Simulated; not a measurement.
# MgTe: band edges and thermopower

MgTe in the hexagonal space group P6₃mc; a = 4.520 Å and c = 7.330 Å. Bands from Quantum ESPRESSO (PBE, 12 × 12 × 8 k-points) were interpolated to a fine mesh. Transport follows from them with one relaxation time τ for all states and with bands that stay as they are when carriers are added.

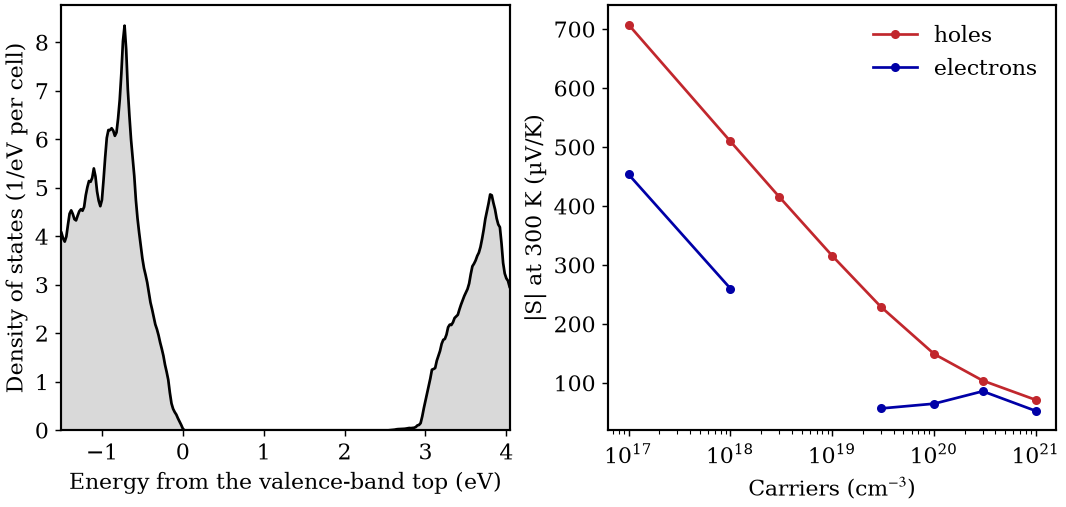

The computed gap is 2.56 eV; gaps from PBE are as a rule too small. Within 0.3 eV of the edges of the gap the cell has 0.25 states below and 0.0088 above, both spins counted. Where an edge holds more states, the same number of carriers leaves the Fermi level further out of the band, so |S| is larger for holes: 149 against 65 µV/K for electrons at 10²⁰ cm⁻³. Points that the mesh of k-points doesn't resolve are missing. Spin–orbit coupling is left out; it would split the bands at the edges, which can change the curves for holes most.

Measured cost of this study's runs, whether or not they are used above (Quantum ESPRESSO's pw.x, PBE, MgTe, 4 atoms), all on 4 MPI ranks of Arm Neoverse V2, shared host:

| run | k-mesh | cutoff | dense mesh | runs | wall time |
| --- | --- | --- | --- | --- | --- |
| SCF | 9×9×4 | 84 Ry | – | 1 | 52 s |
| states at fixed density | 12×12×8 | 84 Ry | 12×12×8 | 1 | 75 s |
| bands at fixed density | – | 84 Ry | – | 3 | 16 s to 2.9 min each |
| SCF | 9×9×4 | 60 Ry | – | 1 | 23 s |
| states at fixed density | 12×12×8 | 60 Ry | 12×12×8 | 1 | 88 s |
| bands at fixed density | – | 60 Ry | – | 2 | 18 to 19 s each |

Each time is that of one step. Some steps read the files of earlier runs, which need not all be listed here.

[This study's Quantum ESPRESSO runs used version 7.5.]
